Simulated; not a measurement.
# What the image correction does: V_O in MgO

An O vacancy (V_O) in MgO (Fm3̄m), in a supercell of 54 atoms. The total energies were computed with r²SCAN. The same total energies are turned into formation energies twice: with the image charges screened by the host's static dielectric constant, and with the electronic dielectric constant.

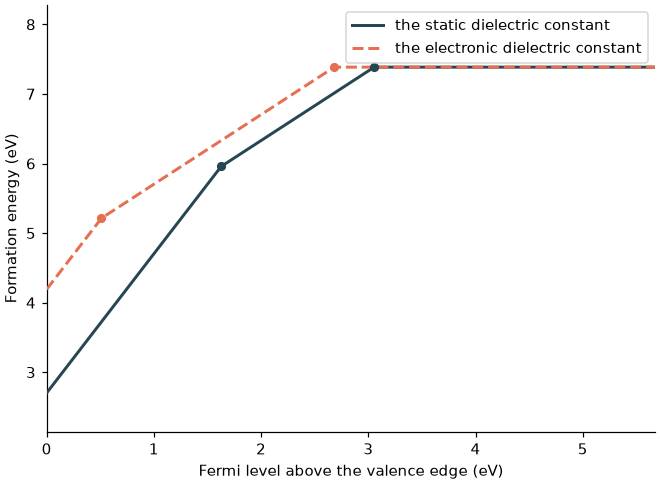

| charge state | static dielectric constant (eV) | the electronic dielectric constant (eV) | difference (eV) |
| --- | --- | --- | --- |
| +2 | 2.70 | 4.19 | 1.49 |
| +1 | 4.33 | 4.70 | 0.37 |
| 0 | 7.38 | 7.38 | 0.00 |

The ions were relaxed, so their share of the screening is missing; the state +2 shifts up by 1.49 eV, while the neutral one stays. ε(+2/+1) moves from 1.63 to 0.51 eV above the valence edge. Energies are for the Fermi level at the valence edge, with pure elements as references.

Wall times in the study that this comes from, which may hold more runs than are used here, all on 4 threads of Arm Neoverse V2, shared host:

| run | level | formula | atoms | charge | k-mesh | cutoff | runs | wall time |
| --- | --- | --- | --- | --- | --- | --- | --- | --- |
| relaxation of atoms | r2SCAN, spin-polarised | Mg27O26 | 53 | -1 | 1×1×1 | 500 eV | 1 | 1.9 min |
| relaxation of atoms | r2SCAN | Mg27O26 | 53 | 0 | 1×1×1 | 500 eV | 1 | 42 s |
| relaxation of atoms | r2SCAN, spin-polarised | Mg27O26 | 53 | +1 | 1×1×1 | 500 eV | 1 | 98 s |
| relaxation of atoms | r2SCAN | Mg27O26 | 53 | +2 | 1×1×1 | 500 eV | 1 | 47 s |
| SCF and bands | r2SCAN | MgO | 2 | 0 | 3×3×3 | 500 eV | 1 | 0.75 s |
| SCF and fields at the nuclei, from a saved state | r2SCAN, spin-polarised | Mg27O26 | 53 | -1 | 2×2×2 | 500 eV | 1 | 2.1 min |
| SCF, from a saved state | r2SCAN | Mg27O26 | 53 | 0 | 2×2×2 | 500 eV | 4 | 47 to 51 s each |
| SCF and fields at the nuclei, from a saved state | r2SCAN, spin-polarised | Mg27O26 | 53 | +1 | 2×2×2 | 500 eV | 1 | 2 min |
| SCF, from a saved state | r2SCAN | Mg27O26 | 53 | +2 | 2×2×2 | 500 eV | 1 | 54 s |
| SCF and bands | r2SCAN | MgO | 2 | 0 | 6×6×6 | 500 eV | 1 | 0.9 s |
| place-levels (post-processing) | r2SCAN | Mg27O26 | 53 | 0 | – | – | 1 | 0.37 s |
| place-levels (post-processing) (altered settings) | r2SCAN | Mg27O26 | 53 | 0 | – | – | 1 | 0.36 s |

Each time is that of one step. Some steps read the files of earlier runs, which need not all be listed here.
